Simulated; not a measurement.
# MgH3− (singlet): correlated methods under varied settings at scale of all distances = 0.898

What do other methods and options give for MgH3− (singlet) at this geometry, and how long do they take?

Method: the settings change from run to run; program: unnamed code, Gaussian basis.

18 further runs of the same task are left out: 8 for a known fault of the program, 9 that didn't finish, 1 set aside as unsound or not needed. Runs told in other sessions of the task aren't counted.

**1. The system**

The geometry derives from a PBE0/def2-TZVPD stationary point (not a proven minimum). All distances are scaled together.

4 atoms, charge -1, spin multiplicity 1.

Atoms are counted from 1 here; the program's logs count them from 0.

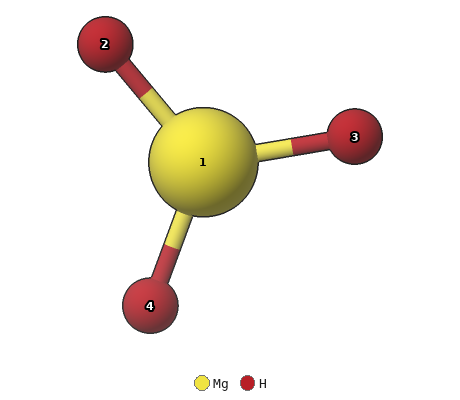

The geometry (magnesium yellow, hydrogen red); atoms are numbered from 1 in the order of the file.

**2. NEVPT2(4,2)/6-31++G****

in.yaml

```yaml
crystal:
  periodic: [false, false, false]
  atoms:
    - {symbol: Mg, position_ang: [0.000000, 0.000000, 0.000000]}
    - {symbol: H, position_ang: [1.624747, 0.012815, 0.005657]}
    - {symbol: H, position_ang: [-0.823467, 1.400672, -0.004310]}
    - {symbol: H, position_ang: [-0.801280, -1.413488, -0.001347]}
basis:
  gaussian: {orbitals: "6-31++G**"}
total_charge: -1
correlation: {method: sc_nevpt2, electrons: valence, active_space: {window: {electrons: 4, orbitals: 2}}}
scf: {lower_state_search: off}
```

The run is started by

```
> dft run in.yaml --threads 1 --pin off --events-out ev --progress --plain --max-ram 2393MiB
```

What it wrote:

```text
Functional definition: HF
  name "HF"
  cite "Fock, Z. Phys. 61, 126 (1930) doi:10.1007/BF01340294"
  parent pbe
  exchange = exact_x
  correlation = 0
these checks for a lower state are left out or cut short: stability, starts, cluster_reference, orbital_swaps, neighbouring_geometries, increment
341 factors; integrals over basis functions are off by at most 6.8e-4 eV
mean field evaluation 1: about -5476.5007 eV, gradient 8.4e0 eV
mean field evaluation 2: about -5476.5585 eV, gradient 8.5e0 eV
mean field evaluation 4: about -5477.0353 eV, gradient 2.2e-1 eV
mean field evaluation 8: about -5477.0355 eV, gradient 4.3e-4 eV
mean field -5477.03552177 eV, -201.2773429569 hartree, gradient 1.1e-6 eV, S^2 0.000000; 0 other end points of the search recorded, 0 dependent functions left out
reference -5477.03552177 eV, -201.2773429569 hartree; 8, 8 occupied and 33, 33 virtual orbitals, 341 factors
state -5477.03552177 eV, -201.2773429569 hartree
state -5477.03552177 eV, -201.2773429569 hartree; corrected -5478.93435978 eV, -201.3471239667 hartree
WARN: 2 active orbitals are nearly empty or full. The corrections depend on them more than the energy does, and are more stable in an active space without them
Total energy: -5478.93435978 eV, -201.3471239667 hartree
Checks for a lower state left out: stability, starts, cluster_reference, orbital_swaps, neighbouring_geometries, increment
```

Run time: 0.21 s. Hardware: 1 thread of Arm Neoverse V1, shared host.

From the report: 1 determinant; active occupations 2.00, 2.00. The report marks this result as in doubt.

**3. CCSD on UHF/6-31++G****

in.yaml

```yaml
crystal:
  periodic: [false, false, false]
  atoms:
    - {symbol: Mg, position_ang: [0.000000, 0.000000, 0.000000]}
    - {symbol: H, position_ang: [1.624747, 0.012815, 0.005657]}
    - {symbol: H, position_ang: [-0.823467, 1.400672, -0.004310]}
    - {symbol: H, position_ang: [-0.801280, -1.413488, -0.001347]}
basis:
  gaussian: {orbitals: "6-31++G**", fitting: {mean_field: def2-universal-jkfit}}
total_charge: -1
magnetization: {spin_polarized: true, initial_magnetization: 0}
correlation: {method: ccsd, electrons: all}
scf: {omitted_lower_state_checks: [cluster_reference]}
```

The command is unchanged.

What it wrote, cut to the lines that bear on the results:

```text
Functional definition: HF
  name "HF"
  cite "Fock, Z. Phys. 61, 126 (1930) doi:10.1007/BF01340294"
  parent pbe
[...]
166 factors; integrals over basis functions are off by at most 4.2e-1 eV
[...]
mean field -5477.03592914 eV, -201.2773579274 hartree, gradient 1.5e-6 eV, S^2 0.000000; 0 other end points of the search recorded, 0 dependent functions left out
reference -5477.03592914 eV, -201.2773579274 hartree; 8, 8 occupied and 33, 33 virtual orbitals, 166 factors
second order -2.01481049 eV of doubles, -0.00000000 eV of singles
cycle   1  -2.39791391 eV  change   -3.8e-1 eV  update   4.9e-2
[...]
cycle   8  -2.56289338 eV  change   -1.6e-5 eV  update   1.4e-5
Total energy: -5479.59882252 eV, -201.3715425221 hartree
Checks for a lower state left out: cluster_reference
```

Wall time 0.51 s (1 thread of Arm Neoverse V1, shared host).

From the report: ⟨S²⟩ of the determinant 0.000 (pure singlet: 0.00); correlation -2.5629 eV; T1 0.007; largest double amplitude 0.03.

**4. CCSD on RHF/cc-pVDZ**

in.yaml

```yaml
crystal:
  periodic: [false, false, false]
  atoms:
    - {symbol: Mg, position_ang: [0.000000, 0.000000, 0.000000]}
    - {symbol: H, position_ang: [1.624747, 0.012815, 0.005657]}
    - {symbol: H, position_ang: [-0.823467, 1.400672, -0.004310]}
    - {symbol: H, position_ang: [-0.801280, -1.413488, -0.001347]}
basis:
  gaussian: {orbitals: cc-pVDZ}
total_charge: -1
magnetization: {spin_polarized: false}
correlation: {method: ccsd, electrons: valence}
accuracy: high
```

Launched as before.

What it wrote, cut to the lines that bear on the results:

```text
Functional definition: HF
  name "HF"
  cite "Fock, Z. Phys. 61, 126 (1930) doi:10.1007/BF01340294"
  parent pbe
[...]
694 factors; integrals over basis functions are off by at most 3.5e-9 eV
[...]
mean field -5477.27534596 eV, -201.2861563336 hartree, gradient 1.1e-8 eV, S^2 0.000000; 0 other end points of the search recorded, 0 dependent functions left out
1 core orbitals not correlated: weight in the atoms' cores, before any rotation towards them, 1.000 or more for the frozen orbitals, at most 0.000 for the correlated occupied ones
reference -5477.27534596 eV, -201.2861563336 hartree; 7, 7 occupied and 25, 25 virtual orbitals, 694 factors
second order -2.05810183 eV of doubles, -0.00000000 eV of singles
cycle   1  -2.51279155 eV  change   -4.5e-1 eV  update   5.1e-2
[...]
cycle  16  -2.69717508 eV  change   -1.2e-9 eV  update   1.5e-9
Total energy: -5479.97252104 eV, -201.3852756895 hartree
```

Run time: 0.51 s. Hardware: 1 thread of Arm Neoverse V1, shared host.

From the report: correlation -2.6972 eV; T1 0.006; largest double amplitude 0.03.

**5. HF/6-31G**

in.yaml: that of step 4 with these lines changed.

```diff
@@ -8,6 +8,7 @@
 basis:
-  gaussian: {orbitals: cc-pVDZ}
+  gaussian: {orbitals: 6-31G}
 total_charge: -1
 magnetization: {spin_polarized: false}
-correlation: {method: ccsd, electrons: valence}
+hamiltonian: {xc: hf}
 accuracy: high
+output: {forces: true, orbitals: {seedname: orbitals}}
```

The command is unchanged.

What it wrote, cut to the lines that bear on the results:

```text
Functional definition: HF
  name "HF"
  cite "Fock, Z. Phys. 61, 126 (1930) doi:10.1007/BF01340294"
  parent pbe
[...]
423 factors; integrals over basis functions are off by at most 2.5e-9 eV
[...]
mean field -5476.52489560 eV, -201.2585777915 hartree, gradient 2.8e-8 eV, S^2 0.000000; 0 other end points of the search recorded, 0 dependent functions left out
[...]
reference -5476.52489560 eV, -201.2585777915 hartree; 8, 8 occupied and 11, 11 virtual orbitals, 423 factors
Total energy: -5476.52489560 eV, -201.2585777915 hartree
Atom 0 at     0.000000     0.000000     0.000000 Å, force    -0.000000    -0.000000    -0.000000 eV/Å
Atom 1 at     1.624747     0.012815     0.005657 Å, force     2.052216     0.016187     0.007145 eV/Å
Atom 2 at    -0.823467     1.400672    -0.004310 Å, force    -1.040120     1.769187    -0.005444 eV/Å
Atom 3 at    -0.801280    -1.413488    -0.001347 Å, force    -1.012096    -1.785374    -0.001701 eV/Å
Dipole moment:     0.000000     0.000000     0.000000 e Å
```

It took 0.27 s on 1 thread of Arm Neoverse V1, shared host.

**6. HF/def2-mTZVP**

in.yaml: that of step 5 with these lines changed.

```diff
@@ -8,7 +8,6 @@
 basis:
-  gaussian: {orbitals: 6-31G}
+  gaussian: {orbitals: def2-mTZVP}
 total_charge: -1
-magnetization: {spin_polarized: false}
-hamiltonian: {xc: hf}
-accuracy: high
-output: {forces: true, orbitals: {seedname: orbitals}}
+magnetization: {spin_polarized: true, initial_magnetization: 0}
+hamiltonian: {xc: hf, pseudopotentials: {relativity: scalar}}
+output: {orbitals: {seedname: orbitals}}
```

Same command.

What it wrote:

```text
Functional definition: HF
  name "HF"
  cite "Fock, Z. Phys. 61, 126 (1930) doi:10.1007/BF01340294"
  parent pbe
  exchange = exact_x
  correlation = 0
257 factors; integrals over basis functions are off by at most 3.4e-4 eV
mean field evaluation 1: about -5484.2107 eV, gradient 5.5e0 eV
mean field evaluation 2: about -5484.2176 eV, gradient 5.5e0 eV
mean field evaluation 4: about -5484.5787 eV, gradient 3.6e-1 eV
mean field evaluation 8: about -5484.5796 eV, gradient 9.6e-5 eV
mean field -5484.57964047 eV, -201.5545842057 hartree, gradient 2.3e-5 eV, S^2 0.000000; 0 other end points of the search recorded, 0 dependent functions left out
reference -5484.57964047 eV, -201.5545842057 hartree; 8, 8 occupied and 15, 15 virtual orbitals, 257 factors
Total energy: -5484.57964047 eV, -201.5545842057 hartree
Relativity: scalar
```

Wall time 0.12 s (1 thread of Arm Neoverse V1, shared host).

From the report: ⟨S²⟩ of the determinant 0.000 (pure singlet: 0.00).

**7. BCCD(T) on UHF/6-31++G****

in.yaml: that of step 6 with these lines changed.

```diff
@@ -8,6 +8,7 @@
 basis:
-  gaussian: {orbitals: def2-mTZVP}
+  gaussian: {orbitals: "6-31++G**"}
 total_charge: -1
 magnetization: {spin_polarized: true, initial_magnetization: 0}
-hamiltonian: {xc: hf, pseudopotentials: {relativity: scalar}}
-output: {orbitals: {seedname: orbitals}}
+correlation: {method: bccd_t, electrons: all}
+accuracy: high
+output: {forces: true}
```

Same command.

What it wrote, cut to the lines that bear on the results:

```text
Functional definition: HF
  name "HF"
  cite "Fock, Z. Phys. 61, 126 (1930) doi:10.1007/BF01340294"
  parent pbe
[...]
756 factors; integrals over basis functions are off by at most 3.4e-9 eV
[...]
mean field -5477.03559863 eV, -201.2773457817 hartree, gradient 2.7e-8 eV, S^2 0.000000; 0 other end points of the search recorded, 0 dependent functions left out
reference -5477.03559863 eV, -201.2773457817 hartree; 8, 8 occupied and 33, 33 virtual orbitals, 756 factors
second order -2.02276748 eV of doubles, -0.00000000 eV of singles
cycle   1  -2.40181111 eV  change   -3.8e-1 eV  update   4.9e-2
[...]
cycle  19  -2.55795879 eV  change   2.3e-10 eV  update   1.3e-9
perturbative correction -0.02888365 eV, -0.0010614544 hartree
[...]
Total energy: -5479.62244107 eV, -201.3724104878 hartree
Atom 0 at     0.000000     0.000000     0.000000 Å, force    -0.000000    -0.000000    -0.000000 eV/Å
Atom 1 at     1.624747     0.012815     0.005657 Å, force     1.810953     0.014284     0.006305 eV/Å
Atom 2 at    -0.823467     1.400672    -0.004310 Å, force    -0.917841     1.561197    -0.004804 eV/Å
Atom 3 at    -0.801280    -1.413488    -0.001347 Å, force    -0.893111    -1.575481    -0.001501 eV/Å
Dipole moment:     0.000000     0.000000     0.000000 e Å
```

It took 15 s on 1 thread of Arm Neoverse V1, shared host; peak memory 0.32 GiB.

From the report: ⟨S²⟩ of the determinant 0.000 (pure singlet: 0.00); correlation -2.5868 eV; largest double amplitude 0.03.

**8. All runs side by side**

 † marks a result that the program doubts.

```csv
level,correlated,functions,energy (eV),time
"NEVPT2(4,2)/6-31++G** †",valence,41,-5478.9344,0.21 s
CCSD on UHF/6-31++G**,all,41,-5479.5988,0.51 s
CCSD on RHF/cc-pVDZ,valence,33,-5479.9725,0.51 s
HF/6-31G,,19,-5476.5249,0.27 s
HF/def2-mTZVP (relativity set),,23,-5484.5796,0.12 s
BCCD(T) on UHF/6-31++G**,all,41,-5479.6224,15 s
```

**9. Outcome**

| quantity | value |
| --- | --- |
| runs | 6 |
| quickest | HF/def2-mTZVP (relativity set), 0.12 s |
| slowest | BCCD(T) on UHF/6-31++G**, 15 s |

What this shows: Total energies in different bases, with other cores or another treatment of relativity can't be set against each other. BCCD(T) on UHF/6-31++G** took 121 times as long as HF/def2-mTZVP (relativity set); the jobs differ in more than the method.
